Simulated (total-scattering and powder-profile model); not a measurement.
# Li₃FeF₆: how vibrations blur the distances

Li₃FeF₆ (space group P3̄1m, No. 162), a = 4.972 Å and c = 4.936 Å (computed by DFT). G(r) was computed for X-rays from the same positions with three strengths of thermal motion, and cut at Q = 25 Å⁻¹.

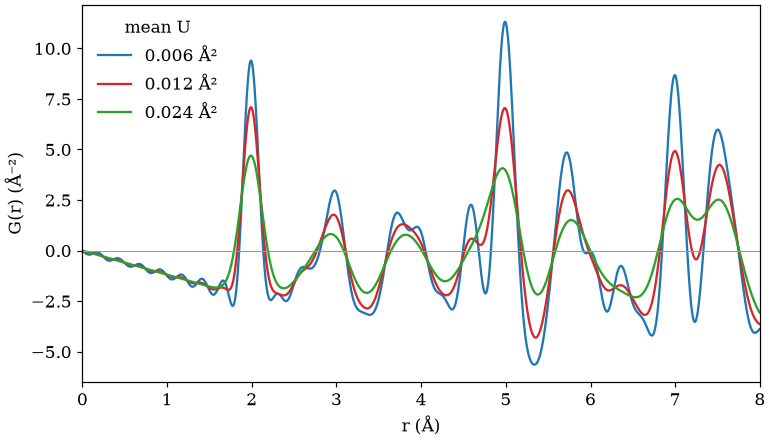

The highest peak shown, at 4.99 Å, sinks from 11.3 to 4.1 Å⁻² as the mean square displacement of the atoms (along one direction) goes from 0.006 to 0.024 Å². A pair's distance spreads by the displacements of both atoms, so its peak has the variance Uᵢ + Uⱼ; the number of pairs, and with it the area, stays. The model lets near neighbours move partly together, which keeps the first peaks sharper than the far ones. The run says nothing on whether this crystal structure is the stable one.
